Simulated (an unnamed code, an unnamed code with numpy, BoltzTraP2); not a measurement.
**Bi2Te3 (Tellurobismuthite): band edges, effective masses and transport**

Aim: where do the bands of Bi2Te3 (Tellurobismuthite) have their extrema, how heavy are electrons and holes, and what Seebeck coefficient follows?

Program: the unnamed code. Level of theory: DFT PBE, scalar-relativistic, plane waves, PAW. Results are calculated unless marked as measured.

Experimental background.

For Bi2Te3, rhombohedral (individual Bi2Te3, 300 K), “Metavalently bonded tellurides: the essence of improved thermoelectric performance in elemental Te” (2024, pmc:11014947) gives, by FTIR optical absorption: band gap (indirect optical gap from Tauc plot) 0.14 eV [Tauc-plot optical gap of a polycrystalline sample; carrier density not given …].

Most raw output is cut from this account.

## (1) Set-up

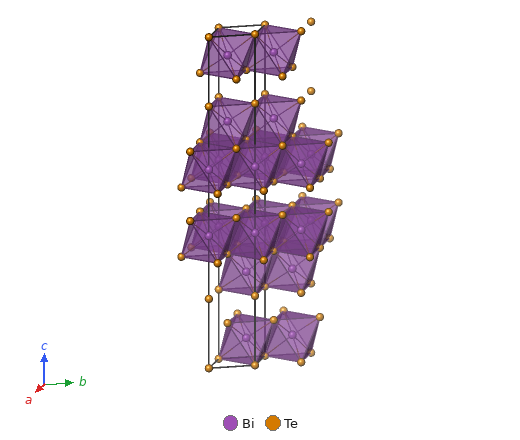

The cell as given, slightly off an axis (bismuth purple, tellurium orange). 1×2×1 cells are drawn. This picture shows the conventional cell, with its axes. Bonds to atoms that aren't drawn are left out. Some periodic images of atoms are drawn too.

## (2) A first look on a coarse mesh

A cheap first run: it tells metal from semiconductor and sets the mesh and the occupations of what follows.

input.yaml reads:

```yaml
crystal:
  lattice:
    - [2.193, 1.266129, 10.165667]
    - [-2.193, 1.266129, 10.165667]
    - [0.0, -2.532258, 10.165667]
  atoms:
    - { symbol: Bi, position: [0.4, 0.4, 0.4] }
    - { symbol: Bi, position: [0.6, 0.6, 0.6] }
    - { symbol: Te, position: [1.0, 0.0, 0.0] }
    - { symbol: Te, position: [0.2095, 0.2095, 0.2095] }
    - { symbol: Te, position: [0.7905, 0.7905, 0.7905] }
kpoints:
  mp_grid: { grid: [6, 6, 6] }
hamiltonian:
  xc: pbe
scf:
  occupations: { method: gaussian, width: 0.05 }
output:
  forces: true
  stress: true
  eigenvalues: true
```

On the command line:

```
dft run input.yaml --threads 4 --pin off --max-ram 9216MiB --backend cpu --events-out ev --progress --plain --runs-dir out
```

It took 3.1 s on 4 threads of Arm Neoverse V2, shared host; peak memory 0.59 GiB; 12 s of CPU time.

This step gave:

| Property | Result |
| --- | --- |
| free energy | -45734.1087 eV |
| pressure | 1.901 GPa |
| energy per atom | -9146.8217 eV |
| volume per atom | 33.87 Å³ |
| VBM k | 0, 0, 0 |
| CBM k | 0, 0, 0 |
| gap on the ground-state mesh | 0.2919 eV |
| direct gap on the ground-state mesh | 0.2919 eV |

The cell starts compressed (1.9 GPa), and the mesh shows a gap of 0.29 eV.

## (3) The cell as tabulated

The cell keeps its given size, so that the results do not carry the functional's error in volume. The ions relax in it.

input.yaml, the sections that differ from step 2:

```yaml
kpoints:
  mp_grid: { grid: [9, 9, 9] }
scf:
  occupations: { method: gaussian, width: 0.01 }
output:
  forces: true
  stress: true
  eigenvalues: true
  populations: true
relax:
  adjacent_minimum: "off"
  f_tol: 0.001
  max_steps: 60
# crystal, hamiltonian: as in step 2
```

It took 31 s on 4 threads; peak memory 0.83 GiB; 2 min of CPU time.

The steps of the relaxation:

```tsv
step	energy less that of the first step (eV)	largest force component (eV/Å)
1	0.0000	0.0494
2	-0.0002	0.0470
3	-0.0004	0.0006
4	-0.0004	0.0005
```

Forces are held to the 12 operations that the run works with; a distortion that breaks them can't arise in this run.

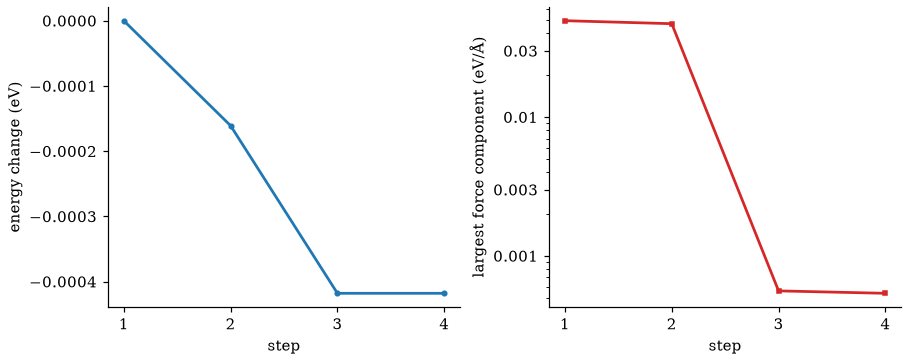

Energy and largest force along the relaxation.

The relaxed structure:

```cif
data_structure
_symmetry_space_group_name_H-M 'P 1'
_symmetry_Int_Tables_number 1
_cell_length_a 10.4763
_cell_length_b 10.4763
_cell_length_c 10.4763
_cell_angle_alpha 24.166
_cell_angle_beta 24.166
_cell_angle_gamma 24.166
_cell_volume 169.36
loop_
_atom_site_label
_atom_site_type_symbol
_atom_site_fract_x
_atom_site_fract_y
_atom_site_fract_z
_atom_site_occupancy
Bi1 Bi 0.40000 0.40000 0.40000 1
Bi2 Bi 0.60000 0.60000 0.60000 1
Te3 Te 0.00000 0.00000 0.00000 1
Te4 Te 0.20977 0.20977 0.20977 1
Te5 Te 0.79023 0.79023 0.79023 1
```

This step gave:

| Item | Value |
| --- | --- |
| free energy | -45734.1098 eV |
| pressure | 2.002 GPa |
| energy per atom | -9146.8220 eV |
| gap on the ground-state mesh | 0.2873 eV |
| direct gap on the ground-state mesh | 0.2873 eV |

## (4) Band mesh and path

Transport needs the bands over the whole zone. They are solved at fixed density on 12×12×12 points, with empty bands.

input.yaml reads:

```yaml
crystal:
  lattice:
    - [2.1929998785, 1.2661290702, 10.165667]
    - [-2.1929998785, 1.2661290702, 10.165667]
    - [0.0, -2.5322581403, 10.165667]
  atoms:
    - { symbol: Bi, position: [0.4000040089, 0.4000040089, 0.4000040089] }
    - { symbol: Bi, position: [0.5999959911, 0.5999959911, 0.5999959911] }
    - { symbol: Te, position: [1.0, 0.0, 0.0] }
    - { symbol: Te, position: [0.2097714767, 0.2097714767, 0.2097714767] }
    - { symbol: Te, position: [0.7902285233, 0.7902285233, 0.7902285233] }
kpoints:
  mp_grid: { grid: [9, 9, 9] }
  band_path:
    path:
      - [[0.0, 0.0, 0.0], [0.5, 0.5, 0.5], [0.82299161, 0.17700839, 0.5]]
      - [[0.5, -0.17700839, 0.17700839], [0.5, 0.0, 0.0], [0.0, 0.0, 0.0], [0.3385042, -0.3385042, 0.0]]
      - [[0.6614958, 0.0, 0.3385042], [0.5, 0.0, 0.5], [0.0, 0.0, 0.0]]
    npoints: 8
hamiltonian:
  xc: pbe
scf:
  occupations: { method: gaussian, width: 0.01 }
  n_extra_bands: 11
output:
  eigenvalues: true
  boltztrap: { nscf_kmesh: [12, 12, 12] }
checkpoint:
  read: start.run
  write: ck
  compress: false
  write_wavefunctions: false
  write_every: 100000
```

It took 25 s on 4 threads; peak memory 0.95 GiB.

Numbers from this step:

* free energy: -45734.1099 eV

The electronic bands at the labelled points (eV, zero at the Fermi level of the run; v1 is the highest filled band, c1 the lowest empty one):

```tsv
point	v4	v3	v2	v1	c1	c2	c3	c4
Γ	-1.86	-1.02	-1.02	-0.14	0.14	0.52	0.52	1.81
T	-1.57	-1.30	-1.30	-0.57	0.68	0.99	0.99	1.51
H2	-2.71	-2.08	-1.12	-0.92	1.07	1.33	2.39	3.11
jump to H0	-2.71	-2.08	-1.12	-0.92	1.07	1.33	2.39	3.11
L	-3.06	-2.54	-1.07	-0.66	0.44	0.94	2.62	2.64
Γ	-1.86	-1.02	-1.02	-0.14	0.14	0.52	0.52	1.81
S0	-3.12	-1.77	-1.52	-0.80	0.96	1.88	1.93	3.49
jump to S2	-3.12	-1.77	-1.52	-0.80	0.96	1.88	1.93	3.49
F	-2.13	-1.96	-1.69	-1.11	0.74	1.36	1.92	2.51
Γ	-1.86	-1.02	-1.02	-0.14	0.14	0.52	0.52	1.81
```

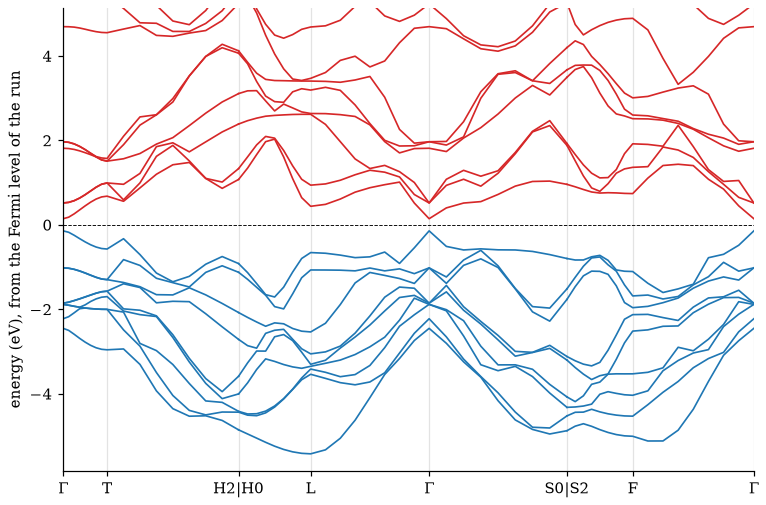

Electronic bands along the path; lines of filled and empty bands in two colours.

The path shows a direct gap of 0.29 eV (valence top at Γ, conduction bottom at Γ).

## (5) Search between mesh points

An extremum need not lie on a mesh point. Small steps around each candidate give slope and curvature, and a Newton step moves towards the true extremum.

input.yaml, the sections that differ from step 4:

```yaml
kpoints:
  mp_grid: { grid: [9, 9, 9] }
output:
  eigenvalues: true
  eigenstates:
    kpoints:
      - [0.25, 0.333333333, 0.333333333]
      - [0.274242131, 0.309091203, 0.333333333]
      - [0.263996201, 0.347329534, 0.305340932]
      - [0.362374574, 0.445707907, 0.445707907]
      - [0.277038583, 0.326088367, 0.313539717]
      - [0.257244967, 0.30629475, 0.35312695]
      - [0.346602598, 0.395652382, 0.412794157]
      - [0.187680952, 0.236730735, 0.25387251]
      [... 30 more points cut here ...]
# crystal, hamiltonian, scf, checkpoint: as in step 4
```

Elapsed: 11 s, on 4 threads; peak memory 0.8 GiB.

## (6) Search between mesh points

input.yaml, the sections that differ from step 5:

```yaml
output:
  eigenvalues: true
  eigenstates:
    kpoints:
      - [0.189018006, 0.23153413, 0.23153413]
      - [0.197098716, 0.22345342, 0.23153413]
      - [0.193683406, 0.23619953, 0.22220333]
      - [0.226476197, 0.268992321, 0.268992321]
      - [0.198030867, 0.229119141, 0.224936258]
      - [0.191432995, 0.222521269, 0.238132002]
      - [0.221218872, 0.252307146, 0.258021071]
      - [0.16824499, 0.199333264, 0.205047189]
      [... 30 more points cut here ...]
# crystal, kpoints, hamiltonian, scf, checkpoint: as in step 5
```

The job ended after 12 s (4 threads; peak memory 0.79 GiB).

## (7) Curvature at the band edges

Central differences along 13 directions give the curvature at each extremum. Two step lengths are used, which the caption names.

input.yaml, the sections that differ from step 6:

```yaml
output:
  eigenvalues: true
  eigenstates:
    kpoints:
      - [0.0, 0.0, 0.0]
      - [0.002792214, -0.002792214, 0.0]
      - [0.001612086, 0.001612086, -0.003224171]
      - [0.012943329, 0.012943329, 0.012943329]
      - [0.00311431, -0.000834477, -0.002279833]
      - [0.000834477, -0.00311431, 0.002279833]
      - [0.011126709, 0.007177922, 0.009152316]
      - [-0.007177922, -0.011126709, -0.009152316]
      [... 257 more points cut here ...]
# crystal, kpoints, hamiltonian, scf, checkpoint: as in step 6
```

Wall time 29 s (4 threads); peak memory 1.2 GiB; 1.9 min of CPU time.

This step gave:

| Quantity | Value |
| --- | --- |
| gap | 0.2873 eV |
| least direct gap at the extrema | 0.2873 eV |

Principal masses from central differences at 0.008 and 0.03 1/Å; none where several bands meet, where no mass tensor could be fitted or where the gap at the point is too small for a parabola; further search points (duplicates, points on the flank of a listed extremum, points without a mass tensor) are left out. Band extrema:

```tsv
band	point	k1	k2	k3	valleys in the zone	degeneracy	E - E_VBM (eV)	direct gap there (eV)	m1 (m_e)	m2 (m_e)	m3 (m_e)	DOS mass of one valley (m_e)	conductivity mass (m_e)	non-parabolicity (1/eV)
conduction	Γ	0	0	0	1	1	0.2873	0.2873	0.074	0.074	0.143	0.0922	0.0882	3.6
conduction	L	0	0	-0.5	3	1	0.5812	1.095	0.0661	0.105	1.95	0.238	0.119	1.5
valence	Γ	0	0	0	1	1	0	0.2873	0.0573	0.0573	0.154	0.0796	0.0724	3.1
valence	(0.31,0.39,0.39)	0.3067	0.3864	0.3864	6	1	-0.1182	0.6473	0.084	0.111	0.283	0.138	0.123	2.1
```

Cartesian directions of the cell. Directional masses, by row:

```tsv
band	point	branch from the edge	offset from the edge (eV)	m along 100 (m_e)	m along 010 (m_e)	m along 001 (m_e)	m along 110 (m_e)	m along 101 (m_e)	m along 011 (m_e)	m along 111 (m_e)
conduction	Γ	1	0	0.0739	0.0739	0.142	0.0739	0.0978	0.0984	0.088
conduction	L	1	0	0.066	1.44	0.107	0.126	0.082	0.27	0.133
valence	Γ	1	0	0.0572	0.0572	0.153	0.0572	0.0836	0.0839	0.0723
valence	(0.31,0.39,0.39)	1	0	0.108	0.0906	0.244	0.115	0.123	0.119	0.115
```

The refined gap is 0.287 eV, within a few meV of the value on the ground-state mesh. Spin–orbit coupling is left out, and with these heavy atoms it can move the edges and change the masses.

## (8) Transport from the interpolated bands

The bands are interpolated by star functions and summed on a fine mesh. With rigid bands and one relaxation time τ, the Seebeck coefficient is free of τ and the conductivities scale with it.

This step: DFT PBE, scalar-relativistic, plane waves, PAW (unnamed code with numpy post-processing).

Numbers from this step:

| Item | Value |
| --- | --- |
| hole density-of-states mass at 300 K | 0.0911 m_e, all valleys |
| electron density-of-states mass at 300 K | 0.092 m_e, all valleys; rough where light |
| gap used | 0.2873 eV |

Rigid bands, constant relaxation time; rows that the mesh does not resolve are left out; y agrees with x. Transport, by row, the first 40 of 42 rows:

```tsv
T (K)	doping (cm^-3, + holes)	mu - E_VBM (eV)	S x (uV/K)	S z (uV/K)	sigma/tau x (1/(Ω m s))	sigma/tau z (1/(Ω m s))	kappa_e/tau x (W/(m K s))	kappa_e/tau z (W/(m K s))	S² sigma/tau x (W/(m K² s))	S² sigma/tau z (W/(m K² s))	R_H, B along z (cm³/C)	Lorenz number (1e-8 V²/K²)	conductivity mass (m_e)	minority/majority carriers	mean S with tau ~ 1/DOS (uV/K)
300	-1.00e21	0.7652	-54.5	-59.3	1.30e20	7.25e19	9.16e14	5.31e14	3.87e11	2.55e11	-0.00199	2.36	0.254	9.60e-17	-12.2
300	-3.00e20	0.6623	-85.5	-102.6	4.85e19	2.42e19	3.69e14	1.73e14	3.54e11	2.54e11	-0.0113	2.5	0.209	1.70e-14	-1.5
300	-1.00e20	0.5863	-98.7	-135.5	1.92e19	7.12e18	1.60e14	6.54e13	1.87e11	1.31e11	-0.0451	2.83	0.186	9.80e-13	14.8
300	-3.00e19	0.5108	-101.8	-119.7	6.99e18	2.13e18	6.74e13	2.52e13	7.24e10	3.05e10	-0.187	3.31	0.157	6.00e-11	37
300	-1.00e19	0.4328	-84.9	-80.1	2.91e18	9.15e17	2.55e13	8.62e12	2.09e10	5.88e9	-0.616	2.96	0.126	3.70e-9	-11.9
300	1.00e19	-0.1091	155.1	177.9	3.07e18	9.05e17	2.71e13	8.57e12	7.38e10	2.86e10	0.67	2.97	0.12	1.50e-8	-7.8
300	3.00e19	-0.1585	121.4	141.5	7.69e18	2.49e18	5.60e13	1.96e13	1.13e11	4.99e10	0.214	2.45	0.142	7.60e-10	-9.5
300	1.00e20	-0.2253	87.2	102.6	1.94e19	7.17e18	1.36e14	5.52e13	1.47e11	7.54e10	0.057	2.38	0.184	1.70e-11	-5.1
300	3.00e20	-0.3032	57.2	77.8	4.13e19	1.81e19	2.93e14	1.40e14	1.35e11	1.10e11	0.0125	2.41	0.252	2.80e-13	-0.5
300	1.00e21	-0.4177	49.4	70.4	8.81e19	5.34e19	6.96e14	4.38e14	2.15e11	2.64e11	4.78e-4	2.66	0.368	1.00e-15	-8.4
600	-1.00e21	0.7435	-104.6	-125.4	1.21e20	7.04e19	1.62e15	1.07e15	1.33e12	1.11e12	-0.00212	2.3	0.271	3.20e-9	-10.8
600	-3.00e20	0.6278	-152.6	-181.9	4.43e19	2.25e19	6.67e14	3.53e14	1.03e12	7.44e11	-0.011	2.53	0.228	1.00e-7	11.6
600	-1.00e20	0.5403	-189.3	-234.4	1.72e19	7.40e18	3.16e14	1.47e14	6.16e11	4.07e11	-0.0442	3.11	0.203	1.70e-6	22.6
600	-3.00e19	0.4522	-214.7	-261.8	6.12e18	2.29e18	1.42e14	6.53e13	2.82e11	1.57e11	-0.185	4.01	0.175	3.00e-5	-15.3
600	-1.00e19	0.3747	-237.6	-270.4	2.39e18	8.52e17	6.07e13	2.84e13	1.35e11	6.23e10	-0.618	4.43	0.15	4.10e-4	-74.8
600	-3.00e18	0.2974	-289	-308.6	8.11e17	2.89e17	2.29e13	1.04e13	6.78e10	2.75e10	-2.1	4.89	0.133	0.006	-151.7
600	-1.00e18	0.2369	-319.4	-334.9	3.10e17	1.10e17	1.65e13	6.83e12	3.16e10	1.24e10	-5.32	9.11	-	0.055	-213
600	-1.00e17	0.1706	-79.7	-91	1.39e17	4.86e16	2.47e13	9.62e12	8.82e8	4.02e8	-3.64	30.1	-	0.68	-142.7
600	1.00e17	0.1502	88.6	87	1.35e17	4.66e16	2.52e13	9.91e12	1.06e9	3.53e8	1.39	31.7	-	0.68	-49.5
600	1.00e18	0.0859	386.6	423.8	2.72e17	9.12e16	1.62e13	6.65e12	4.06e10	1.64e10	5.72	10.2	-	0.058	189.8
600	3.00e18	0.03	364.2	409.5	7.10e17	2.40e17	1.70e13	7.32e12	9.42e10	4.02e10	2.39	4.15	0.154	0.0069	178.7
600	1.00e19	-0.0368	290.3	336.4	2.17e18	7.58e17	3.84e13	1.73e13	1.83e11	8.57e10	0.719	3.08	0.166	5.70e-4	104.5
600	3.00e19	-0.1027	227.6	271.9	5.77e18	2.14e18	9.17e13	4.38e13	2.99e11	1.59e11	0.226	2.77	0.185	5.30e-5	46.4
600	1.00e20	-0.184	167.7	210.3	1.58e19	6.55e18	2.38e14	1.26e14	4.44e11	2.90e11	0.0582	2.63	0.222	3.30e-6	10.9
600	3.00e20	-0.2725	125	168.7	3.66e19	1.78e19	5.70e14	3.36e14	5.72e11	5.07e11	0.0134	2.7	0.279	2.00e-7	-2.6
600	1.00e21	-0.3935	102.2	139.9	8.70e19	5.58e19	1.41e15	9.63e14	9.09e11	1.09e12	0.00104	2.75	0.368	5.80e-9	-3.6
900	-1.00e21	0.709	-144.7	-178.7	1.10e20	6.87e19	2.02e15	1.50e15	2.30e12	2.19e12	-0.00212	2.13	0.293	2.90e-6	-8.2
900	-3.00e20	0.5755	-207.8	-249.1	3.91e19	2.14e19	8.32e14	5.19e14	1.69e12	1.33e12	-0.0109	2.43	0.255	5.40e-5	4.3
900	-1.00e20	0.4704	-262.8	-314.9	1.47e19	7.26e18	3.90e14	2.17e14	1.01e12	7.20e11	-0.0428	3.02	0.231	6.20e-4	-22.9
900	-3.00e19	0.3643	-316.1	-374.5	4.99e18	2.28e18	1.94e14	1.04e14	4.99e11	3.19e11	-0.17	4.45	0.209	0.0081	-85.1
900	-1.00e19	0.2773	-328.4	-381	2.00e18	8.79e17	1.67e14	9.18e13	2.15e11	1.28e11	-0.448	9.72	-	0.07	-139.6
900	-3.00e18	0.2111	-208.9	-235.4	1.12e18	4.89e17	2.20e14	1.22e14	4.90e10	2.71e10	-0.513	22.8	-	0.37	-140.7
900	-1.00e18	0.1853	-101	-108.2	9.94e17	4.33e17	2.39e14	1.33e14	1.01e10	5.07e9	-0.302	28.1	-	0.71	-114.4
900	-1.00e17	0.1732	-40.5	-37.5	9.67e17	4.22e17	2.44e14	1.36e14	1.59e9	5.92e8	-0.151	29.4	-	0.97	-95.1
900	1.00e17	0.1705	-26.6	-21.2	9.64e17	4.21e17	2.44e14	1.36e14	6.81e8	1.89e8	-0.115	29.5	-	0.97	-90.2
900	1.00e18	0.1584	36.3	52	9.65e17	4.21e17	2.44e14	1.36e14	1.27e9	1.14e9	0.0517	29.4	-	0.71	-66.5
900	3.00e18	0.1329	159.5	194.7	1.04e18	4.55e17	2.29e14	1.27e14	2.64e10	1.72e10	0.356	25.8	-	0.37	-8.6
900	1.00e19	0.0685	323.1	384.6	1.72e18	7.66e17	1.64e14	9.16e13	1.80e11	1.13e11	0.486	11.1	-	0.072	106.9
900	3.00e19	-0.015	317.4	384	4.27e18	1.97e18	1.53e14	8.90e13	4.30e11	2.90e11	0.209	4.18	0.243	0.0088	111.8
900	1.00e20	-0.1175	249.5	313	1.26e19	6.22e18	3.18e14	1.97e14	7.81e11	6.09e11	0.0558	2.96	0.27	7.10e-4	56.4
```

Mean of the diagonal. The Seebeck coefficient by p-type doping:

```tsv
p-type doping (cm^-3)	300 K (μV/K)	600 K (μV/K)	900 K (μV/K)
1.0e17	-	88.1	-24.8
1.0e18	-	399	41.5
3.0e18	-	379	171
1.0e19	163	306	344
3.0e19	128	242	340
1.0e20	92.3	182	271
3.0e20	64.1	140	212
1.0e21	56.4	115	162
```

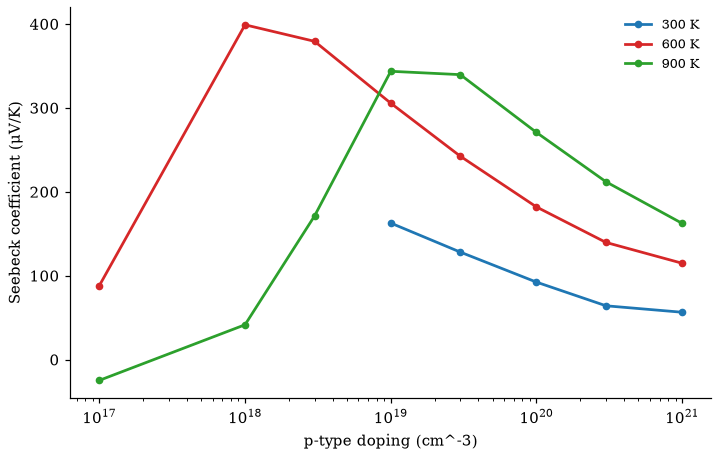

Seebeck coefficient against p-type doping.

The density of states has structure finer than the step of the table below, so its rows give means over 0.2 eV, whole bins alone (the curve runs from -1.5 to 1.78 eV). Peaks (eV: height): -0.70: 6.03, 0.98: 5.15, 1.18: 5.28.

Table of density of states by energy, zero at the valence-band maximum; means over each step:

```tsv
energy (eV)	density of states (states/eV/cell)
-1.4	3.99
-1.2	4.12
-1.0	4.97
-0.8	4.98
-0.6	4.28
-0.4	1.46
-0.2	0.217
0.0	0.00335
0.2	1.5e-4
0.4	0.0151
0.6	0.346
0.8	2.09
1.0	4.52
1.2	4.91
1.4	4.64
1.6	3.79
```

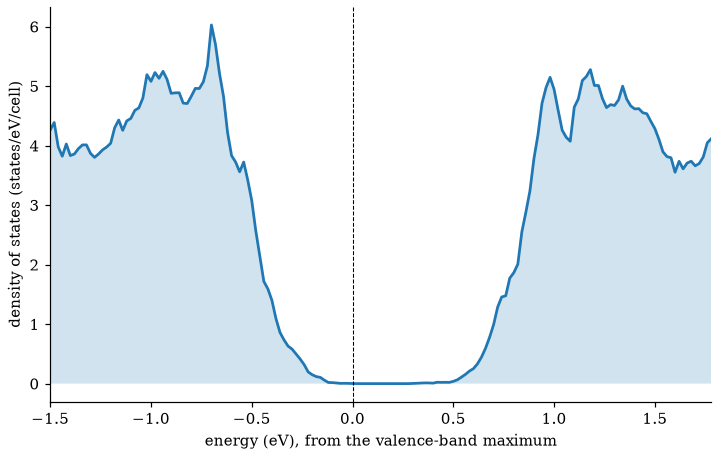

Density of states against energy.

The hot, lightly doped rows show conduction by both carriers. Its onset is set by the gap, which a semilocal level does not get right.

Settings: bands on 12×12×12 points, 1080 star functions (5 a point), sums on 90×90×90; no shift of the gap.

The thermal density-of-states mass of electrons, 0.092 mₑ, agrees with 0.092 mₑ from the curvature and the valley count.

[end of part 1 of 2]

[Launcher and loader lines and one remark on files are left out of these logs.]

[Logs are printed without paths, hosts, clocks, repeated set-up lines and the standing remarks that a program may print on its own settings, such as how far it seeks lower states.]

[Hosts, paths, dates, database ids (printed as entryN), source tags and the programs' standing remarks are cut or masked in the printed files.]
